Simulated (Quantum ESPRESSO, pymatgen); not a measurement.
# Lattice constants of Ti: measured and computed

Titanium, hexagonal, space group P6₃/mmc (No. 194), with a = 2.950 Å and c = 4.686 Å, as measured (Acta Geologica Sinica 87, 1275 (2013)). The cell and the atoms were relaxed at zero pressure with four functionals in Quantum ESPRESSO.

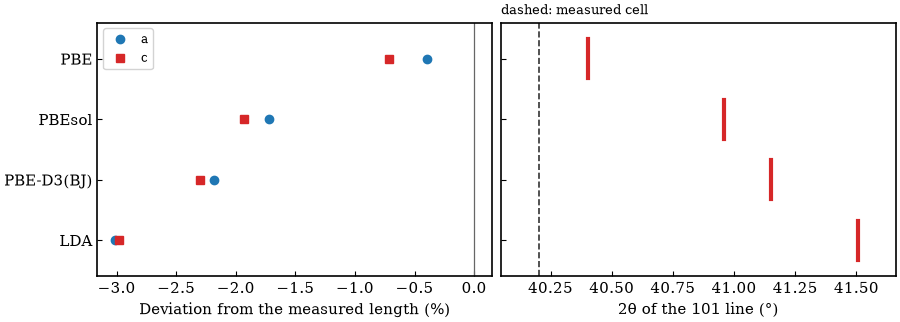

The volume deviates by −8.7 % with LDA, the smallest cell, to −1.5 % with PBE, the largest. LDA, PBEsol and PBE follow in their usual order: LDA binds most strongly, PBE least. The dispersion correction in PBE-D3(BJ) makes the cell's volume 5.1 % smaller than with PBE alone. In a powder pattern that matters: with Cu Kα radiation (1.5418 Å) the (101) line stands at 40.20° for the measured cell and between 40.40° and 41.51° for the computed ones. The computed cells leave out thermal expansion and zero-point motion, which usually make a real cell slightly larger; the temperature of the measurement isn't recorded.

| functional | a (Å) | c (Å) | volume (%) |
| --- | --- | --- | --- |
| measured | 2.950 | 4.686 |  |
| LDA | 2.861 | 4.546 | −8.7 |
| PBE-D3(BJ) | 2.886 | 4.578 | −6.5 |
| PBEsol | 2.899 | 4.595 | −5.3 |
| PBE | 2.938 | 4.653 | −1.5 |

Measured cost of the runs behind these results (Ti), on shared hosts:

| program | run | level | atoms | k-mesh | cutoff | hardware | wall time |
| --- | --- | --- | --- | --- | --- | --- | --- |
| pymatgen | X-ray powder pattern | – | – | – | – | 4 threads of Arm Neoverse V1 | 1.4 s |
| Quantum ESPRESSO's pw.x | cell relaxation | PBE | 2 | 13×13×7 | 544.2 eV | 4 MPI ranks of Arm Neoverse V1 | 38 s |
| Quantum ESPRESSO's pw.x | cell relaxation | LDA | 2 | 13×13×7 | 544.2 eV | 4 MPI ranks of Arm Neoverse V1 | 42 s |
| Quantum ESPRESSO's pw.x | cell relaxation | PBE-D3(BJ) | 2 | 13×13×7 | 544.2 eV | 4 MPI ranks of Arm Neoverse V1 | 32 s |
| Quantum ESPRESSO's pw.x | cell relaxation | PBEsol | 2 | 13×13×7 | 544.2 eV | 4 MPI ranks of Arm Neoverse V1 | 36 s |

[This study's Quantum ESPRESSO runs used version 7.5.]
